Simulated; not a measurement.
**Single-point calculation, with input and output: SiC**

The run: single-point calculation of SiC (slab, 16 atoms in the cell). Method and program: DFT, r2SCAN, plane waves, PAW, no spin polarisation.

The structure derives from an entry of the Crystallography Open Database. Figures and captions count atoms from 1; the log counts them from 0 in places.

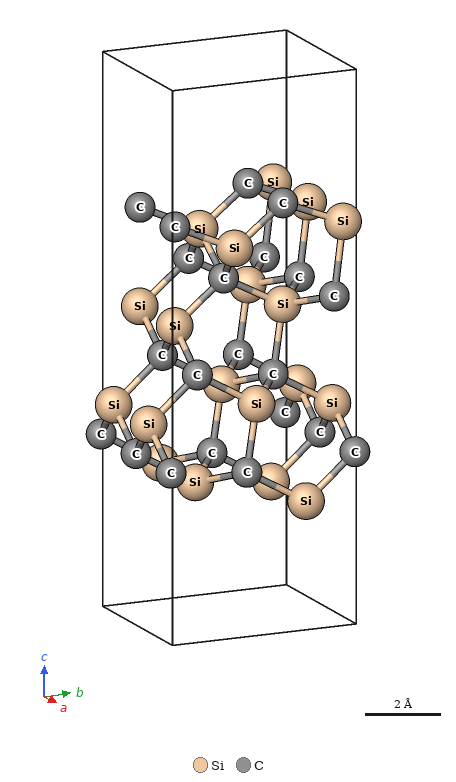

Figure 1. The input geometry (ball-and-stick view of the 2 × 1 repeat of the cell, with the vacuum cut short, seen slightly off an axis). An atom can appear more than once, as a periodic image.

### Input
```yaml
crystal:
  lattice:
    - [3.0751950066, 0.0, 0.0]
    - [-1.5375975033, 5.7075920364, 0.0]
    - [0.0, 0.0, 25.3442851318]
  atoms:
    - { symbol: Si, position: [0.8752036702, 0.7504073404, 0.3353813278] }
    - { symbol: Si, position: [0.1433471044, 0.2866942087, 0.3508713762] }
    - { symbol: C, position: [0.7282157404, 0.4564314808, 0.3703077531] }
    - { symbol: C, position: [0.9963591746, 0.9927183491, 0.3857978015] }
    - { symbol: Si, position: [0.484064275, 0.9681285499, 0.4283216181] }
    - { symbol: Si, position: [0.7522077091, 0.5044154182, 0.4438116664] }
    - { symbol: C, position: [0.3370763452, 0.6741526903, 0.4632480433] }
    - { symbol: C, position: [0.6052197793, 0.2104395586, 0.4787380917] }
    - { symbol: Si, position: [0.092176002, 0.184362298, 0.5216071622] }
    - { symbol: Si, position: [0.3602528435, 0.7205240275, 0.5383214934] }
    - { symbol: C, position: [0.9452334471, 0.8904371098, 0.5555347879] }
    - { symbol: C, position: [0.2137253434, 0.4274290435, 0.5703997927] }
    - { symbol: Si, position: [0.6975780041, 0.3950883895, 0.6135217576] }
    - { symbol: Si, position: [0.9671116676, 0.9343534212, 0.6358783815] }
    - { symbol: C, position: [0.5495157999, 0.099171582, 0.6405845674] }
    - { symbol: C, position: [0.8179906369, 0.6350007555, 0.6598142113] }
basis:
  ecutwfc: 500
  xc_grid: 1
kpoints:
  mp_grid: { grid: [9, 5, 1] }
hamiltonian:
  xc: r2scan
scf:
  occupations: { method: methfessel_paxton, width: 0.1 }
output:
  forces: true
  eigenvalues: true
efield:
  axis: 3
  dipole_correction: true
  ramp_width: 0.04
```

Launched with:
```bash
dft run input.yaml --threads 2 --pin off --max-ram 5120MiB --backend cpu --events-out ev --progress --plain --runs-dir out
```

### What the program printed
```
Engine: dft, aarch64-unknown-linux-gnu
Pseudopotentials: kind: paw
Pseudopotential: Si, paw, valence charge 4, recommended cutoff 500 eV (meta_gga), Si.paw
Pseudopotential: C, paw, valence charge 4, recommended cutoff 500 eV (meta_gga), C.paw
Functional definition: r2SCAN
  parameter k0 = 0.174
  parameter k1 = 0.065
  parameter a1 = 4.9479
  exchange = r2scan_x(k0 = k0, k1 = k1, a1 = a1)
  correlation = r2scan_c
Crystal: 16 atoms, lattice volume = 444.842 Å³
Basis set: ecut = 500 eV, 11357 PW (Γ)
Bands: 48, of which v1, the nominal top of the filled ones, is band 32 counted from 1 (31 counted from 0)
Symmetry: 1 space group operations
Space group: P1 (ITA 1), of the structure as read, at distance tolerance 7.6e-5 Å
k-points: 23 of 45 (time reversal used)
Non-local potential: Si, projectors of the file, l = 0: 2, l = 1: 2, l = 2: 2
Non-local potential: C, projectors of the file, l = 0: 2, l = 1: 2, l = 2: 1
PAW form: soft (Blöchl's): semilocal exchange-correlation on the pseudo side does not see the compensation charge
PAW frozen core: Si, regenerated for the run's functional (the file was generated under x = pbe(κ = 0.804, μ = 0.2195149727645171), c = pbe(β = 0.06672455060314922))
PAW frozen core: C, regenerated for the run's functional (the file was generated under x = pbe(κ = 0.804, μ = 0.2195149727645171), c = pbe(β = 0.06672455060314922))
PAW one-centre angular grid: Si, 302 points (default); XC on 160 Gauss nodes
PAW one-centre angular grid: C, 302 points (default); XC on 239 of its mesh's 2573 points in the sphere
Initial density: superposition of atomic densities (neutral atoms: chi_scale 0, normalization atom), corrected by the library's trained network
Initial wavefunctions: pseudopotential atomic-orbital guess
Functional: x = r2scan, c = r2scan; τ floored in thin density (d = 2e-4 eV/Å³)
SCF iter   1: F=—  HF=-7119.868669 eV  |F-HF|=—  |Δ(HF+E_count)|=         —  Δρ=1.58e-2  dr2=1.25e1  dr2_τ=1.44e0  ethr=1.77e-3  p=-0.126 e·Å  D=-5.12e-2 V/Å  ΔV_dip=1.30 eV  dr2_dipole=6.18e0  V_vac-E_F(+/−)=6.43/5.13 eV  ⟨swp⟩=10.0  Hψ=7382  notcnv=0  defer=143
efield: sawtooth ramp at fractional position 0.9776 (placed from the atoms, in the widest stretch of the axis that holds none; the zero of the levels goes with the place), width 0.0400; the density the first Hamiltonian is built on has a dipole p = -0.126 e·Å; the dipole correction subtracts the counter field D = -5.12e-2 V/Å, which shifts the + side's vacuum level by +1.30 eV against the − side's; the planar-averaged density in the ramp window peaks in size at 2.2e-5 e/Å³
preconditioner: auto → LDOS  [metal: Δε(μ)=0.029 eV  Ē_g=11.411 eV  σ=0.100 eV  W_gap=0.24  n_scr=40 (ndim 8)  ℏωp=14.1 eV  f_vac=0.541  D(μ)=5.79/eV (n_scr^D=30)  β→1.0]
SCF iter   2: F=—  HF=-7120.057323 eV  |F-HF|=—  |Δ(HF+E_count)|=   1.89e-1  S|Δr|=    0.00e0  Δρ=1.57e-2  dr2=1.71e1  dr2_τ=1.57e-1  ethr=1.77e-3  p=-0.194 e·Å  D=-7.89e-2 V/Å  ΔV_dip=2.00 eV  dr2_dipole=9.28e0  V_vac-E_F(+/−)=6.73/4.73 eV  ⟨swp⟩=3.9  Hψ=2134  notcnv=0  defer=197
SCF iter   3: F=—  HF=-7119.887698 eV  |F-HF|=—  |Δ(HF+E_count)|=   1.70e-1  S|Δr|=    0.00e0  Δρ=2.78e-3  dr2=6.31e-2  dr2_τ=4.39e-3  ethr=1.77e-3  p=-0.151 e·Å  D=-6.14e-2 V/Å  ΔV_dip=1.56 eV  dr2_dipole=1.40e-3  V_vac-E_F(+/−)=6.47/4.91 eV  ⟨swp⟩=2.0  Hψ=1186  notcnv=0  defer=216
SCF iter   4: F=—  HF=-7119.888191 eV  |F-HF|=—  |Δ(HF+E_count)|=   4.93e-4  S|Δr|=    0.00e0  Δρ=1.52e-3  dr2=2.81e-2  dr2_τ=2.51e-4  ethr=9.87e-5  p=-0.152 e·Å  D=-6.19e-2 V/Å  ΔV_dip=1.57 eV  dr2_dipole=3.46e-3  V_vac-E_F(+/−)=6.46/4.89 eV  ⟨swp⟩=2.8  Hψ=1833  notcnv=0  defer=218
SCF iter   5: F=—  HF=-7119.887907 eV  |F-HF|=—  |Δ(HF+E_count)|=   2.84e-4  S|Δr|=    0.00e0  Δρ=8.48e-4  dr2=8.42e-3  dr2_τ=9.42e-5  ethr=4.39e-5  p=-0.154 e·Å  D=-6.27e-2 V/Å  ΔV_dip=1.59 eV  dr2_dipole=1.45e-4  V_vac-E_F(+/−)=6.47/4.89 eV  ⟨swp⟩=1.1  Hψ=887  notcnv=0  defer=218
SCF iter   6: F=—  HF=-7119.887615 eV  |F-HF|=—  |Δ(HF+E_count)|=   2.92e-4  S|Δr|=    0.00e0  Δρ=4.32e-4  dr2=3.17e-3  dr2_τ=7.47e-6  ethr=1.32e-5  p=-0.157 e·Å  D=-6.38e-2 V/Å  ΔV_dip=1.62 eV  dr2_dipole=6.69e-4  V_vac-E_F(+/−)=6.49/4.88 eV  ⟨swp⟩=2.5  Hψ=1327  notcnv=0  defer=218
SCF iter   7: F=—  HF=-7119.887478 eV  |F-HF|=—  |Δ(HF+E_count)|=   1.38e-4  S|Δr|=    0.00e0  Δρ=1.73e-4  dr2=6.57e-4  dr2_τ=4.15e-6  ethr=4.95e-6  p=-0.159 e·Å  D=-6.46e-2 V/Å  ΔV_dip=1.64 eV  dr2_dipole=1.14e-4  V_vac-E_F(+/−)=6.51/4.87 eV  ⟨swp⟩=1.2  Hψ=934  notcnv=0  defer=218
SCF iter   8: F=—  HF=-7119.887453 eV  |F-HF|=—  |Δ(HF+E_count)|=   2.44e-5  S|Δr|=    0.00e0  Δρ=8.97e-5  dr2=9.60e-5  dr2_τ=1.85e-6  ethr=1.03e-6  p=-0.159 e·Å  D=-6.47e-2 V/Å  ΔV_dip=1.64 eV  dr2_dipole=4.61e-6  V_vac-E_F(+/−)=6.51/4.87 eV  ⟨swp⟩=2.7  Hψ=1610  notcnv=0  defer=218
SCF iter   9: F=—  HF=-7119.887546 eV  |F-HF|=—  |Δ(HF+E_count)|=   9.25e-5  S|Δr|=    0.00e0  Δρ=3.73e-5  dr2=2.39e-5  dr2_τ=1.59e-7  ethr=1.50e-7  p=-0.159 e·Å  D=-6.46e-2 V/Å  ΔV_dip=1.64 eV  dr2_dipole=7.40e-6  V_vac-E_F(+/−)=6.51/4.88 eV  ⟨swp⟩=2.6  Hψ=1599  notcnv=0  defer=218
SCF iter  10: F=—  HF=-7119.887545 eV  |F-HF|=—  |Δ(HF+E_count)|=   3.19e-7  S|Δr|=    0.00e0  Δρ=1.74e-5  dr2=6.38e-6  dr2_τ=9.41e-8  ethr=3.73e-8  p=-0.159 e·Å  D=-6.45e-2 V/Å  ΔV_dip=1.64 eV  dr2_dipole=2.13e-6  V_vac-E_F(+/−)=6.51/4.88 eV  ⟨swp⟩=2.8  Hψ=1492  notcnv=0  defer=218
SCF iter  11: F=—  HF=-7119.887545 eV  |F-HF|=—  |Δ(HF+E_count)|=   2.51e-8  S|Δr|=    0.00e0  Δρ=1.14e-5  dr2=1.43e-6  dr2_τ=1.71e-8  ethr=9.97e-9  p=-0.158 e·Å  D=-6.45e-2 V/Å  ΔV_dip=1.63 eV  dr2_dipole=3.58e-8  V_vac-E_F(+/−)=6.51/4.88 eV  ⟨swp⟩=2.6  Hψ=1529  notcnv=0  defer=218
SCF iter  12: F=—  HF=-7119.887545 eV  |F-HF|=—  |Δ(HF+E_count)|=   8.50e-8  S|Δr|=    0.00e0  Δρ=3.54e-6  dr2=1.08e-7  dr2_τ=1.79e-9  ethr=2.24e-9  p=-0.158 e·Å  D=-6.44e-2 V/Å  ΔV_dip=1.63 eV  dr2_dipole=2.36e-9  V_vac-E_F(+/−)=6.51/4.88 eV  ⟨swp⟩=2.9  Hψ=1596  notcnv=0  defer=218
SCF iter  13: F=-7119.887545 eV  HF=-7119.887545 eV  |F-HF|=3.71e-8  |Δ(HF+E_count)|=   3.30e-9  S|Δr|=    0.00e0  Δρ=1.88e-6  dr2=3.01e-8  dr2_τ=2.37e-10  ethr=1.56e-10  p=-0.158 e·Å  D=-6.44e-2 V/Å  ΔV_dip=1.63 eV  dr2_dipole=3.05e-10  V_vac-E_F(+/−)=6.51/4.88 eV  ⟨swp⟩=25.3  Hψ=8631  notcnv=0
SCF 1 converged in 13 iterations: F = -7119.887545 eV  dr2 = 3.01e-8
  greatest PAW one-centre occupation: 0.693 electrons in one spin orbital (limit 2), on the C atom at site 15 (counted from 0), in its partial waves of l = 0
```

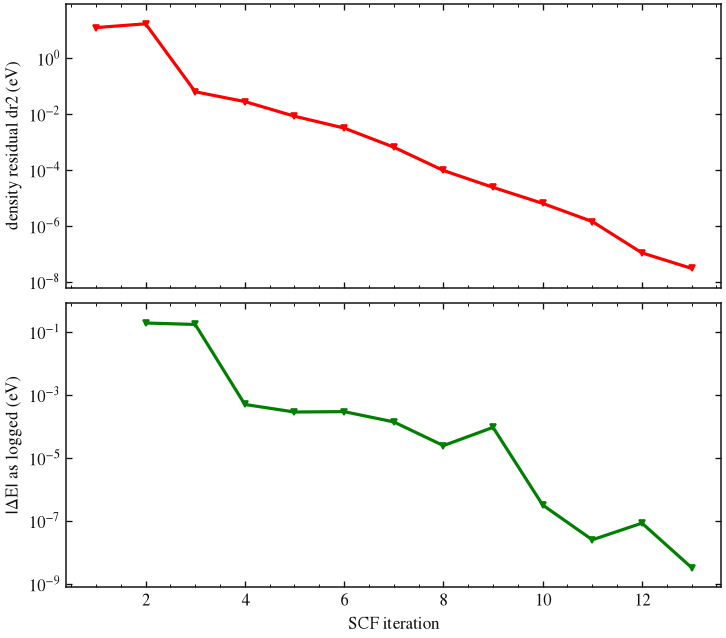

Figure 2. Convergence of the self-consistent field: density residual dr2 and size of the energy change against the SCF iteration. The residual falls almost steadily, with no more than small rises.

```
SCF converged after 13 iterations
Stability not checked: this state was not tested for a lower state beside it, because cold or Methfessel-Paxton smearing, or corrected tetrahedra, fill the levels in a way that the test cannot read (fill_not_monotonic; see scf.lower_state_search)
Free energy (F): -7119.887545 eV
Harris-Foulkes:  -7119.887545 eV  (|F-HF|=3.71e-8)
Internal energy: -7119.885543 eV  (E = F + TS)
E sigma→0 (E₀):  -7119.887045 eV
Entropy (-TS):   -0.002002 eV (-0.125 meV/atom)
Fermi energy:    0.243309 eV
Step filling:    the computed levels leave a gap of 0.0050 eV = 0.0 smearing widths at the electron count; against every level under it full and every level over it empty, smearing changes F+E_penalty+E_count by -0.355 meV and its σ→0 estimate by +0.145 meV
Dipole field:    D = -0.064413 V/Å  (p = -0.158350 e·Å, saw-weighted, corrected)
Work function:   Φ+ = 6.5118 eV   Φ− = 4.8793 eV
Levels:          The Fermi level and band energies are counted from a zero that moves with the ramp; work functions are not
--- Per-component energies (eV) ---
  E_band       = -412.641261
  E_kinetic    = 1065.209906
  E_local      = -36357.527291  (includes V_loc(G=0)·N_el)
  E_nonlocal   = 406.790526
  E_hartree    = 17716.363703
  E_xc         = -799.669627
  E_vxc        = -934.553600  (∫ρ·V_xc dr)
  E_paw        = -4960.391456  (= ΣΔE_a)
  E_vpaw       = -70.613714  (= ΣTr[D̂ρ^β])
  E_aug_tail   = 0.000066  (compensation charges beyond the density's cutoff)
  E_vtau       = 45.110999  (kinetic-family band-sum trace: ∫τ·v_τ [+ j·A + Jᵃ·Aᵃ] dr)
  E_efield     = 0.005100  (sawtooth field / dipole correction)
  E_vefield    = 0.209858  (∫n·V_field dr)
  E_ewald      = 15810.143184
  E_core_change = -0.809654  (= ΣΔE_core)
  E_smearing   = -0.002002  (= −TS)
  E_closure    = 0.000000  (closes the sum)
  Σ components = -7119.887545   (vs F -7119.887545, Δ=0.00e0)
--- Forces (eV/Å), atoms counted from 1 ---
  atom   1  Si     0.00384851     0.23380980    -0.66589632
  atom   2  Si    -0.00517064     0.19517578     1.18361544
  atom   3  C      0.00243769    -0.50032070    -1.02525585
  atom   4  C     -0.01357507     0.14291573    -0.10990856
  atom   5  Si     0.01485730     0.09098385     0.48608187
  atom   6  Si    -0.01094677    -0.32109755     0.95154115
  atom   7  C      0.01924512     0.20745234    -0.45903253
  atom   8  C     -0.00531611     0.01789444    -0.37971795
  atom   9  Si    -0.02608280    -0.00517736    -0.00852310
  atom  10  Si     0.02094227    -0.04017130     0.02324151
  atom  11  C     -0.00892025    -0.01563406    -0.02405790
  atom  12  C      0.00940886     0.00837652    -0.00024274
  atom  13  Si     0.02122948     0.01725325     0.00476520
  atom  14  Si    -0.01648334     0.00936016    -0.02225959
  atom  15  C      0.01445352     0.01737554     0.00308684
  atom  16  C     -0.00040908     0.00028877     0.01090109
  max |Σ_I F_I| component: 5.85e-2 eV/Å
--- Band table (eV; the first three rows and the last of 23) ---
  k-point 0: bands = ["-16.6427", "-15.6768", "-14.3316", "-13.5618", "-13.1593", "-12.7275", "-12.5515", "-10.9545", "-9.4258", "-8.7644", "-8.2372", "-7.8164", "-7.2545", "-5.6435", "-4.7677", "-4.2158", "-3.2628", "-3.1501", "-3.1305", "-2.9469", "-2.6438", "-2.6410", "-2.4245", "-2.1933", "-1.9858", "-1.6242", "-1.5269", "-1.2328", "-0.7991", "-0.6291", "-0.1418", "0.0605", "0.4886", "1.9891", "3.2010", "3.5547", "3.8700", "4.5031", "4.7451", "5.1466", "5.4184", "5.6527", "5.8113", "6.1732", "6.3009", "6.4964", "6.6012", "6.7159"]
  k-point 1: bands = ["-16.4880", "-15.5294", "-14.3780", "-14.1541", "-13.5271", "-12.8326", "-12.1608", "-10.9041", "-9.1210", "-8.5826", "-8.1027", "-7.5294", "-6.3092", "-5.6971", "-5.4603", "-4.0629", "-3.6263", "-3.4789", "-3.2640", "-2.9517", "-2.8437", "-2.6244", "-2.4667", "-2.2101", "-1.9792", "-1.9072", "-1.4970", "-1.4941", "-1.0819", "-0.7209", "-0.1439", "0.1120", "0.5461", "2.0197", "3.2138", "3.4366", "4.2153", "4.4176", "4.8534", "5.2094", "5.5774", "5.9208", "6.2074", "6.2500", "6.4635", "6.6729", "6.7601", "6.9006"]
  k-point 2: bands = ["-16.0321", "-15.3006", "-15.0833", "-14.3897", "-13.8228", "-13.1447", "-11.9085", "-11.0191", "-8.5037", "-8.1206", "-7.3052", "-6.3371", "-6.2097", "-5.8569", "-5.3522", "-4.7336", "-4.5085", "-3.8514", "-3.8388", "-3.2767", "-3.1248", "-2.9875", "-2.3212", "-2.1578", "-2.0794", "-1.8712", "-1.6135", "-1.4164", "-1.2486", "-0.9901", "-0.1533", "0.2269", "0.5821", "2.0650", "3.0213", "3.8443", "4.1312", "4.7006", "5.0759", "5.4507", "5.7334", "6.1583", "6.1718", "6.3657", "6.5761", "6.8883", "6.9399", "7.1804"]
  k-point 22: bands = ["-14.2575", "-13.5108", "-12.7614", "-12.5683", "-12.0819", "-11.6831", "-11.6121", "-10.5178", "-9.0739", "-8.7563", "-8.4878", "-8.0430", "-7.9297", "-7.4341", "-6.5932", "-6.1516", "-5.7822", "-5.3617", "-5.1707", "-4.7642", "-4.4361", "-4.2067", "-3.3268", "-3.2302", "-3.0368", "-2.7936", "-2.6441", "-2.4834", "-2.3171", "-0.7586", "-0.4854", "0.0077", "0.1947", "0.2460", "0.4406", "3.3513", "3.9843", "4.3490", "4.4866", "4.6112", "5.3715", "5.6961", "6.3030", "6.4080", "6.8072", "7.0291", "7.1345", "7.4014"]
```

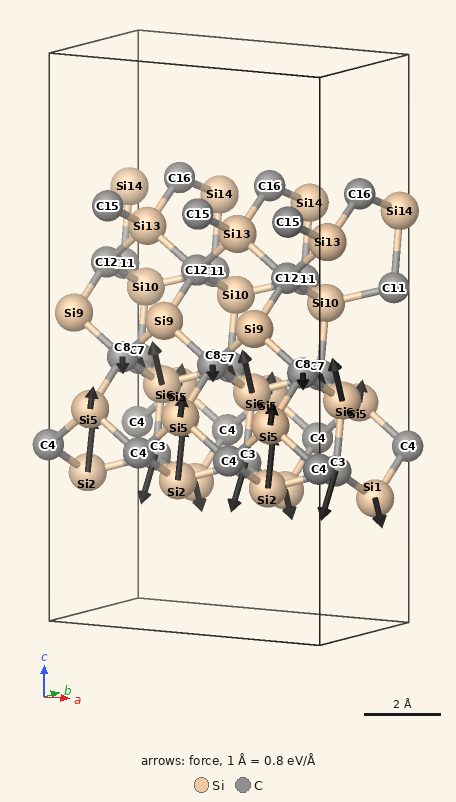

Figure 3. Forces on the atoms as black arrows (ball-and-stick view of the 3 × 1 repeat of the cell, with the vacuum cut short, seen slightly off an axis; atoms are numbered from 1 in the order of the input); the smallest are left out. The largest act on Si2 (1.20 eV/Å); C3 (1.14 eV/Å); Si6 (1.00 eV/Å); Si1 (0.71 eV/Å), among others. The geometry is not a stationary point of this energy.

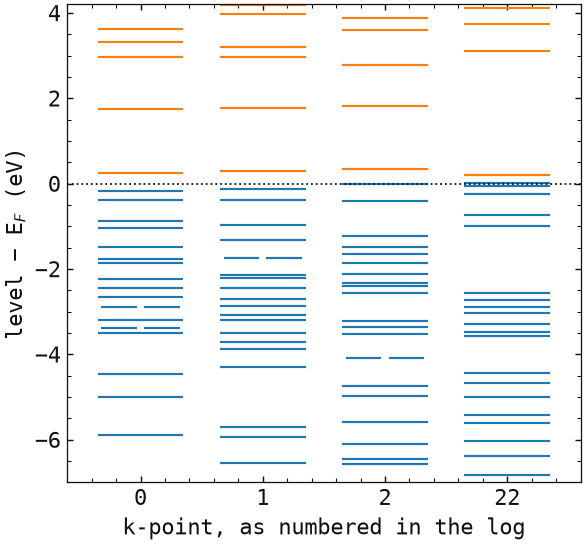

Figure 4. Kohn–Sham levels near the Fermi level (dotted) at the few k-points that the log prints; levels within 0.02 eV of each other stand side by side. The system is metallic on the full mesh.

### Results in brief

- outcome: converged
- electrons treated: 64
- free energy: −7119.8875 eV
- Fermi energy: 0.243 eV
- gap on the k-point mesh: none (metallic)
- largest force (length of the vector): 1.200 eV/Å
- hardware: 2 threads of Arm Neoverse V2, 24 GiB of memory available, shared host
- wall time: 72 s (CPU time 2.4 min)
- peak memory: 0.95 GiB

Settings chosen away from the usual ones: scf.occupations.method set to methfessel_paxton (from gaussian); scf.occupations.width set to 0.1 (from 0.05); basis.xc_grid set to 1.
